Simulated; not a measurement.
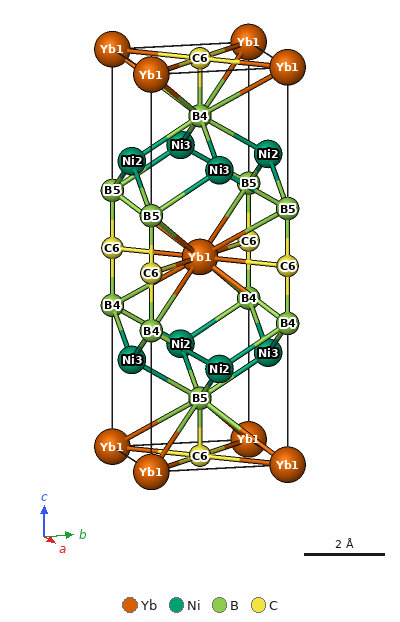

The starting structure (ball-and-stick view of the cell 2 times as large as that of the calculation, set on its symmetry axes, seen slightly off an axis; atoms are numbered from 1 in the order of the input).

Geometry relaxation, with input and output: YbNi2B2C (part 1 of 3)

The run: geometry relaxation of YbNi2B2C (I4/mmm, 6 atoms in the cell). Method and program: DFT PBE+U, scalar-relativistic, plane waves, PAW, Ueff = 6 eV on Yb f, spin-polarised.

The structure derives from a Materials Project entry. Figures and captions count atoms from 1; the log counts them from 0 in places.

### Input
```yaml
crystal:
  lattice:
    - [-1.7794826384, 1.7794826384, 5.0783126902]
    - [1.7794826384, -1.7794826384, 5.0783126902]
    - [1.7794826384, 1.7794826384, -5.0783126902]
  atoms:
    - { symbol: Yb, position: [0.0, 0.0, 0.0] }
    - { symbol: Ni, position: [0.75, 0.25, 0.5], spin: 0.05 }
    - { symbol: Ni, position: [0.25, 0.75, 0.5], spin: 0.05 }
    - { symbol: B, position: [0.3553896921, 0.3553896921, 0.0] }
    - { symbol: B, position: [0.6446103079, 0.6446103079, 0.0] }
    - { symbol: C, position: [0.5, 0.5, 0.0] }
basis:
  ecutwfc: 420
  ecutrho_ratio: 4
kpoints:
  mp_grid: { grid: [16, 16, 16] }
hamiltonian:
  xc: pbe
  hubbard:
    sites:
      - { species: Yb, l: f, u_eff: 6.0, starting_ns: start.occupation_matrices }
    ns_hold: { iters: 6 }
scf:
  occupations: { method: gaussian, width: 0.05 }
  lower_state_search: "off"
output:
  forces: true
  stress: true
  eigenvalues: true
  populations: true
magnetization:
  spin_polarized: true
relax:
  f_tol: 0.01
  max_steps: 40
  cell: { stress_tol: 0.1, fix: [volume] }
```

Machine: 4 threads of Intel Xeon @ 2.70GHz, 189 GiB of memory available, shared host.

Launch command:
```bash
dft run input.yaml --threads 4 --pin off --max-ram 10240MiB --backend cpu --events-out ev --progress --plain --runs-dir out
```

### What the program printed
```
basis.fft_grid_basis auto: the FFT boxes are laid along the combinations [[1, 0, 1], [0, 1, 1], [0, 0, 1]] of the cell's own vectors, 3.559, 3.559 and 5.668 Å long. The dense box has 24×24×40 points. Along the cell's own vectors, as sized, it would have 40×40×40, 2.78 times as many. Of the 16 symmetry operations that the crystal satisfies within crystal.symmetry.tolerance (time reversal apart; of a slab, those that keep its plane) the dense box along the cell's own vectors carries 16, and the one as laid loses 12 of those. basis.fft_grid_basis: typed keeps the cell's own vectors: state it where this run's energies or levels are differenced outside the engine with another run's, or held beside a run that keeps those vectors.
Yb: projections on atomic orbitals take those of the free atom [Kr 4d10] 4f14 5s2 5p6 5d0 6s2, of charge +0.00 (hamiltonian.pseudopotentials.projection_atoms); the dataset's partial waves leave at most 1.5e-4 of an orbital's norm unspanned inside its sphere
Ni: projections on atomic orbitals take those of the free atom [Ne] 3s2 3p6 3d8 4s2, of charge +0.00 (hamiltonian.pseudopotentials.projection_atoms); the dataset's partial waves leave at most 1.6e-6 of an orbital's norm unspanned inside its sphere
B: projections on atomic orbitals take those of the free atom [He] 2s2 2p1, of charge +0.00 (hamiltonian.pseudopotentials.projection_atoms); the dataset's partial waves leave at most 3.0e-9 of an orbital's norm unspanned inside its sphere
C: projections on atomic orbitals take those of the free atom [He] 2s2 2p2, of charge +0.00 (hamiltonian.pseudopotentials.projection_atoms); the dataset's partial waves leave at most 3.7e-9 of an orbital's norm unspanned inside its sphere
hamiltonian.hubbard.sites[].starting_ns: atoms 0 take their starting occupation matrices from start.occupation_matrices, whose run converged (SHA-256 )
Engine: dft, x86_64-unknown-linux-gnu
Pseudopotentials: kind: paw
Pseudopotential: Yb, paw, valence charge 24, recommended cutoff 420 eV (normal), Yb.paw
Pseudopotential: Ni, paw, valence charge 18, recommended cutoff 420 eV (normal), Ni.paw
Pseudopotential: B, paw, valence charge 3, recommended cutoff 420 eV (normal), B.paw
Pseudopotential: C, paw, valence charge 4, recommended cutoff 420 eV (normal), C.paw
Functional definition: PBE
  parameter kappa = 0.804
  parameter beta = 0.06672455060314922
  exchange = pbe_x(kappa = kappa, mu = beta*pi^2/3)
  correlation = pbe_c(beta = beta)
Crystal: 6 atoms, lattice volume = 64.323 Å³
Basis set: ecut = 420 eV, 1265 PW (Γ), FFT grids on a1+a3, a2+a3, a3, exchange–correlation on 48×48×80 points (8 copies of the dense FFT grid, shifted against one another)
Bands: 43, of which v1, the nominal top of the filled ones, is band 35 counted from 1 (34 counted from 0)
Symmetry: 16 space group operations
Space group: I4/mmm (ITA 139), of the structure as read, at distance tolerance 4.0e-5 Å
Magnetic group: BNS 139.531 (UNI 1191), of the structure as read, at distance tolerance 4.0e-5 Å
k-points: 349 of 4096
Non-local potential: Yb, projectors of the file, l = 0: 3, l = 1: 2, l = 2: 2, l = 3: 3
Non-local potential: Ni, projectors of the file, l = 0: 3, l = 1: 2, l = 2: 3, l = 3: 1
Non-local potential: B, projectors of the file, l = 0: 2, l = 1: 2, l = 2: 1
Non-local potential: C, projectors of the file, l = 0: 2, l = 1: 2, l = 2: 1
PAW form: soft (Blöchl's): semilocal exchange-correlation on the pseudo side does not see the compensation charge
PAW one-centre angular grid: Yb, 590 points (default); XC on 64 Gauss nodes
PAW one-centre angular grid: Ni, 590 points (default); XC on 64 Gauss nodes
PAW one-centre angular grid: B, 110 points (default); XC on 64 Gauss nodes
PAW one-centre angular grid: C, 110 points (default); XC on 64 Gauss nodes
Initial density: superposition of atomic densities (chi_scale 0.1, normalization cell, long waves kept (reshape's long-wave potential 0.06 eV rms))
Starting moments: Σ|m| = 0.1 μB on 2 of 6 sites
Initial wavefunctions: pseudopotential atomic-orbital guess
Functional: x = pbe(κ = 0.804, μ = 0.2195149727645171), c = pbe(β = 0.06672455060314922)
SCF iter   1: F=—  HF=-26041.038840 eV  |F-HF|=—  |Δ(HF+E_count)|=         —  Δρ=6.55e-2 (↑6.20e-2 ↓6.55e-2)  dr2=1.33e1  dr2_m=4.43e-3  M=0.021 μB ∫|m|=0.034 μB  β_m=0.30  ethr=3.10e-3  ⟨swp⟩=6.1  Hψ=131600  notcnv=0  defer=70
preconditioner: auto → Kerker (q_TF=auto, 2.767 Å⁻¹)  [metal: Δε(μ)=0.000 eV  Ē_g=9.820 eV  σ=0.050 eV  W_gap=0.01  n_scr=24 (ndim 8)  ℏωp=33.4 eV  f_vac=0.000  D(μ)=4.03/eV (n_scr^D=32)]
spin=Collinear: Kerker preconditioning applied to the charge; magnetization (m = ρ↑ − ρ↓) channel mixes plain (no charge-response kernel on spin).
SCF iter   2: F=—  HF=-26040.948859 eV  |F-HF|=—  |Δ(HF+E_count)|=   9.00e-2  Δρ=5.15e-2 (↑5.15e-2 ↓4.93e-2)  dr2=5.31e0  dr2_m=2.87e-3  M=0.013 μB ∫|m|=0.029 μB  β_m=0.30  ethr=3.10e-3  ⟨swp⟩=3.3  Hψ=63366  notcnv=0  defer=2029
SCF iter   3: F=—  HF=-26039.760463 eV  |F-HF|=—  |Δ(HF+E_count)|=    1.19e0  Δρ=3.51e-2 (↑3.31e-2 ↓3.51e-2)  dr2=4.48e0  dr2_m=1.46e-3  M=0.015 μB ∫|m|=0.026 μB  β_m=0.30  ethr=3.10e-3  ⟨swp⟩=3.3  Hψ=61163  notcnv=0  defer=2207
SCF iter   4: F=—  HF=-26039.091857 eV  |F-HF|=—  |Δ(HF+E_count)|=   6.69e-1  Δρ=1.17e-2 (↑1.17e-2 ↓1.11e-2)  dr2=2.89e-1  dr2_m=1.15e-3  M=0.008 μB ∫|m|=0.020 μB  β_m=0.30  ethr=3.10e-3  ⟨swp⟩=3.0  Hψ=58673  notcnv=0  defer=2062
SCF iter   5: F=—  HF=-26039.076889 eV  |F-HF|=—  |Δ(HF+E_count)|=   1.50e-2  Δρ=7.88e-3 (↑7.88e-3 ↓6.64e-3)  dr2=9.35e-2  dr2_m=7.59e-4  M=0.006 μB ∫|m|=0.017 μB  β_m=0.30  ethr=4.13e-4  ⟨swp⟩=2.6  Hψ=59533  notcnv=0  defer=2120
SCF iter   6: F=—  HF=-26039.068142 eV  |F-HF|=—  |Δ(HF+E_count)|=   8.75e-3  Δρ=5.69e-3 (↑5.69e-3 ↓4.73e-3)  dr2=5.80e-2  dr2_m=4.90e-4  M=0.004 μB ∫|m|=0.014 μB  β_m=0.30  ethr=1.34e-4  ⟨swp⟩=2.8  Hψ=50938  notcnv=0  defer=2120
SCF iter   7: F=—  HF=-26039.059793 eV  |F-HF|=—  |Δ(HF+E_count)|=   8.35e-3  Δρ=3.29e-3 (↑3.29e-3 ↓2.19e-3)  dr2=1.45e-2  dr2_m=3.09e-4  M=0.003 μB ∫|m|=0.012 μB  β_m=0.30  ethr=8.28e-5  ⟨swp⟩=2.0  Hψ=38315  notcnv=0  defer=2120
Mixer restart at iter 7: flushing history
SCF iter   8: F=—  HF=-26039.062674 eV  |F-HF|=—  |Δ(HF+E_count)|=         —  Δρ=3.41e-3 (↑3.04e-3 ↓3.41e-3)  dr2=2.11e-2  dr2_m=1.96e-4  M=0.003 μB ∫|m|=0.010 μB  β_m=0.30  ethr=2.07e-5  ⟨swp⟩=2.0  Hψ=57342  notcnv=0  defer=2139
SCF iter   9: F=—  HF=-26039.062913 eV  |F-HF|=—  |Δ(HF+E_count)|=   2.39e-4  Δρ=1.07e-3 (↑1.07e-3 ↓3.26e-4)  dr2=8.72e-4  dr2_m=1.28e-4  M=0.002 μB ∫|m|=0.008 μB  β_m=0.30  ethr=2.07e-5  ⟨swp⟩=2.0  Hψ=49901  notcnv=0  defer=2139
Mixer restart at iter 9: flushing history
spin-set hold released at iteration 9 (site moments contracting): the magnetisation degrees of freedom join the quasi-Newton model from the next iteration; the mixer history was flushed
SCF iter  10: F=—  HF=-26039.062640 eV  |F-HF|=—  |Δ(HF+E_count)|=   2.73e-4  Δρ=2.50e-3 (↑2.12e-3 ↓2.50e-3)  dr2=1.22e-2  dr2_m=8.18e-5  M=0.002 μB ∫|m|=0.007 μB  β_m=0.30  ethr=1.25e-6  ⟨swp⟩=3.0  Hψ=64332  notcnv=0  defer=2139
SCF iter  11: F=—  HF=-26039.061818 eV  |F-HF|=—  |Δ(HF+E_count)|=   8.22e-4  Δρ=7.61e-4 (↑7.00e-4 ↓7.61e-4)  dr2=1.09e-3  dr2_m=6.48e-5  M=0.001 μB ∫|m|=0.006 μB  β_m=0.54  ethr=1.25e-6  ⟨swp⟩=2.5  Hψ=55536  notcnv=0  defer=2103
SCF iter  12: F=—  HF=-26039.061415 eV  |F-HF|=—  |Δ(HF+E_count)|=   4.03e-4  Δρ=6.53e-4 (↑4.67e-4 ↓6.53e-4)  dr2=7.49e-4  dr2_m=5.43e-6  M=0.000 μB ∫|m|=0.002 μB  β_m=0.45  ethr=1.25e-6  ⟨swp⟩=2.0  Hψ=47590  notcnv=0  defer=2103
SCF iter  13: F=—  HF=-26039.061363 eV  |F-HF|=—  |Δ(HF+E_count)|=   5.24e-5  Δρ=1.52e-4 (↑1.52e-4 ↓1.46e-4)  dr2=1.07e-4  dr2_m=4.06e-6  M=0.000 μB ∫|m|=0.002 μB  β_m=0.55  ethr=1.07e-6  ⟨swp⟩=2.0  Hψ=39430  notcnv=0  defer=2103
SCF iter  14: F=—  HF=-26039.061418 eV  |F-HF|=—  |Δ(HF+E_count)|=   5.52e-5  Δρ=1.64e-4 (↑1.64e-4 ↓1.18e-4)  dr2=3.65e-5  dr2_m=1.56e-6  M=0.000 μB ∫|m|=0.001 μB  β_m=0.78  ethr=1.52e-7  ⟨swp⟩=2.4  Hψ=50190  notcnv=0  defer=2103
SCF iter  15: F=—  HF=-26039.061405 eV  |F-HF|=—  |Δ(HF+E_count)|=   1.23e-5  Δρ=7.44e-5 (↑2.84e-5 ↓7.44e-5)  dr2=7.21e-6  dr2_m=4.06e-7  M=0.000 μB ∫|m|=0.001 μB  β_m=0.89  ethr=5.21e-8  ⟨swp⟩=2.3  Hψ=45329  notcnv=0  defer=2103
SCF iter  16: F=—  HF=-26039.061406 eV  |F-HF|=—  |Δ(HF+E_count)|=   2.60e-7  Δρ=3.99e-5 (↑2.99e-5 ↓3.99e-5)  dr2=3.05e-6  dr2_m=1.75e-8  M=0.000 μB ∫|m|=0.000 μB  β_m=0.79  ethr=1.03e-8  ⟨swp⟩=1.8  Hψ=37714  notcnv=0  defer=2103
SCF iter  17: F=—  HF=-26039.061405 eV  |F-HF|=—  |Δ(HF+E_count)|=   2.40e-7  Δρ=1.27e-5 (↑1.24e-5 ↓1.27e-5)  dr2=2.85e-7  dr2_m=7.39e-11  M=-0.000 μB ∫|m|=0.000 μB  β_m=0.90  ethr=4.36e-9  ⟨swp⟩=2.1  Hψ=41171  notcnv=0  defer=2103
iter 18 did not close the SCF: its close was put off for a magnetic moment that had not settled (scf_convergence_deferred on its scf_iter line)
SCF iter  18: F=-26039.061405 eV  HF=-26039.061405 eV  |F-HF|=2.44e-8  |Δ(HF+E_count)|=   3.24e-8  Δρ=3.52e-6 (↑3.52e-6 ↓2.43e-6)  dr2=2.82e-8  dr2_m=2.33e-10  M=-0.000 μB ∫|m|=0.000 μB  β_m=0.95  ethr=1.43e-10  ⟨swp⟩=12.3  Hψ=163844  notcnv=0
iter 19 did not close the SCF: its close was put off for a magnetic moment that had not settled (scf_convergence_deferred on its scf_iter line)
SCF iter  19: F=-26039.061405 eV  HF=-26039.061405 eV  |F-HF|=1.24e-8  |Δ(HF+E_count)|=   1.67e-9  Δρ=2.62e-6 (↑2.62e-6 ↓1.93e-6)  dr2=1.29e-8  dr2_m=7.49e-11  M=-0.000 μB ∫|m|=0.000 μB  β_m=0.97  ethr=4.02e-11  ⟨swp⟩=2.9  Hψ=93921  notcnv=0
SCF iter  20: F=-26039.061405 eV  HF=-26039.061405 eV  |F-HF|=8.66e-10  |Δ(HF+E_count)|=   1.01e-9  Δρ=3.50e-7 (↑3.00e-7 ↓3.50e-7)  dr2=2.17e-10  dr2_m=7.24e-12  M=-0.000 μB ∫|m|=0.000 μB  ethr=1.85e-11  ⟨swp⟩=2.5  Hψ=95612  notcnv=0
WARN: the starting moments were not kept: the SCF closed with an absolute magnetisation of 2.5e-6 μB, where they sum to 0.1 μB in size (2 sites). That is at most 0.1 of that sum. Measured as dr2_m measures the in/out step, that magnetisation stands 3.7e-12 eV from none, at or under the dr2_threshold of 1.0e-7 eV: it is no larger than a step whose dr2_m would equal this threshold. The system may hold no moment; this SCF shows only that its start led to no more than that. To try another start: raise the starting moments (crystal.atoms[].spin, magnetization.per_species, magnetization.initial_magnetization, or on a non-collinear deck that types none of these the spinor_matrix: blocks that start its atoms; where the total moment is fixed, keep their sum and leave initial_magnetization as it is; typed ones take the place of any that the run laid by itself, positive ones on a crystal's lanthanoids without a Hubbard term where scf.initial_density.shell_occupations: [] is typed) or, if the notice of its spin-set hold's release reads "site moments contracting" or "site moments show no strong build", lengthen the hold (scf.mixing.spin_hold: { on: { confirm: 4 } }). Each may lead to a state that holds a moment. A second SCF, from the converged charge density, with the starting moments and any scf.initial_density.shell_occupations laid on it anew, would have followed, and was not run: the deck does not ask for one (magnetization.retry_lost_moments is false, the default). To let it run, set magnetization.retry_lost_moments: true and run the deck again, where that key's refused combinations let it; where memory then withholds it, that run's warning says so.
SCF 1 converged in 20 iterations: F = -26039.061405 eV  dr2 = 2.17e-10
  greatest PAW one-centre occupation: 1.000 electrons in one spin orbital (limit 2), on the Ni atom at site 2 (counted from 0), in its partial waves of l = 1
relax step   1: F+E_penalty+E_count = -26039.06140544 eV  Δ(F+E_penalty+E_count) = +0.000e0 eV  max|allowed force component| = 1.490e-1 eV/Å  Δτ_max = 0.0000 Å  P = +3.581 GPa  Ω = 64.323 Å³  fix = [volume]  reactions: volume +3.581 GPa  (20 SCF iters, dr2 threshold 1.00e-7 eV, accepted)
Initial density: handed on by an earlier stage of this run
Starting moments: Σ|m| = 0.1 μB on 2 of 6 sites; this step starts from the density that it was given
Initial wavefunctions: those handed on with the density
iter 1 solved again at ethr=1.45e-7 eV; its pass at ethr=3.10e-3 eV (dr2=1.01e-4 eV) is discarded
SCF iter   1: F=—  HF=-26039.061998 eV  |F-HF|=—  |Δ(HF+E_count)|=         —  Δρ=2.33e-4 (↑2.33e-4 ↓2.33e-4)  dr2=1.14e-4  dr2_m=4.70e-9  M=-0.000 μB ∫|m|=0.000 μB  β_m=0.30  ethr=1.45e-7  ⟨swp⟩=2.9  Hψ=140396  notcnv=0
preconditioner: auto → Kerker (q_TF=auto, 2.767 Å⁻¹)  [metal: Δε(μ)=0.008 eV  Ē_g=9.740 eV  σ=0.050 eV  W_gap=0.09  n_scr=24 (ndim 8)  ℏωp=33.4 eV  f_vac=0.000  D(μ)=1.25/eV (n_scr^D=10)]
spin=Collinear: Kerker preconditioning applied to the charge; magnetization (m = ρ↑ − ρ↓) channel mixes plain (no charge-response kernel on spin).
SCF iter   2: F=—  HF=-26039.061979 eV  |F-HF|=—  |Δ(HF+E_count)|=   1.82e-5  Δρ=1.59e-4 (↑1.59e-4 ↓1.59e-4)  dr2=5.61e-5  dr2_m=2.38e-9  M=-0.000 μB ∫|m|=0.000 μB  β_m=0.55  ethr=1.45e-7  ⟨swp⟩=1.1  Hψ=30676  notcnv=0
SCF iter   3: F=—  HF=-26039.061971 eV  |F-HF|=—  |Δ(HF+E_count)|=   7.92e-6  Δρ=1.81e-4 (↑1.81e-4 ↓1.81e-4)  dr2=5.72e-5  dr2_m=1.19e-10  M=-0.000 μB ∫|m|=0.000 μB  β_m=0.41  ethr=8.01e-8  ⟨swp⟩=2.0  Hψ=50950  notcnv=0
SCF iter   4: F=—  HF=-26039.061960 eV  |F-HF|=—  |Δ(HF+E_count)|=   1.10e-5  Δρ=2.81e-5 (↑2.81e-5 ↓2.81e-5)  dr2=2.87e-6  dr2_m=3.65e-12  M=-0.000 μB ∫|m|=0.000 μB  β_m=0.53  ethr=8.01e-8  ⟨swp⟩=2.0  Hψ=41971  notcnv=0
SCF iter   5: F=—  HF=-26039.061960 eV  |F-HF|=—  |Δ(HF+E_count)|=   5.82e-8  Δρ=3.96e-5 (↑3.96e-5 ↓3.96e-5)  dr2=2.84e-6  dr2_m=5.95e-13  M=-0.000 μB ∫|m|=0.000 μB  β_m=0.53  ethr=4.10e-9  ⟨swp⟩=2.0  Hψ=52258  notcnv=0
SCF iter   6: F=—  HF=-26039.061960 eV  |F-HF|=—  |Δ(HF+E_count)|=   5.07e-7  Δρ=1.02e-5 (↑1.02e-5 ↓1.02e-5)  dr2=3.82e-7  dr2_m=9.77e-13  M=-0.000 μB ∫|m|=0.000 μB  β_m=0.58  ethr=4.06e-9  ⟨swp⟩=2.7  Hψ=48787  notcnv=0
SCF iter   7: F=-26039.061960 eV  HF=-26039.061960 eV  |F-HF|=1.87e-8  |Δ(HF+E_count)|=   5.35e-8  Δρ=3.31e-6 (↑3.31e-6 ↓3.31e-6)  dr2=4.32e-8  dr2_m=1.51e-13  M=0.000 μB ∫|m|=0.000 μB  ethr=5.46e-10  ⟨swp⟩=4.4  Hψ=139031  notcnv=0
the starting moments were not kept: the SCF closed with an absolute magnetisation of 1.0e-7 μB, where they sum to 0.1 μB in size (2 sites). That is at most 0.1 of that sum. Measured as dr2_m measures the in/out step, that magnetisation stands 2.8e-15 eV from none, at or under the dr2_threshold of 6.0e-7 eV: it is no larger than a step whose dr2_m would equal this threshold.
SCF 2 converged in 7 iterations: F = -26039.061960 eV  dr2 = 4.32e-8
relax step   2: F+E_penalty+E_count = -26039.06195988 eV  Δ(F+E_penalty+E_count) = -5.544e-4 eV  max|allowed force component| = 7.521e-2 eV/Å  Δτ_max = 0.0012 Å  P = +3.501 GPa  Ω = 64.323 Å³  energy of the carried Pulay correction = +4.137e-15 eV  fix = [volume]  reactions: volume +3.501 GPa  (7 SCF iters, dr2 threshold 6.00e-7 eV, accepted)
Basis set: ecut = 420 eV, 1273 PW (Γ), FFT grids on a1+a3, a2+a3, a3, exchange–correlation on 48×48×80 points (8 copies of the dense FFT grid, shifted against one another)
iter 1 solved again at ethr=1.53e-7 eV; its pass at ethr=3.10e-3 eV (dr2=1.07e-4 eV) is discarded
```

Time and hardware: the PBE+U fixed-volume relaxation behind this (6 atoms in its input) took 4.4 min (wall time) on 4 threads of Intel Xeon at 2.7 GHz. The machine was shared, and the program was a development build.
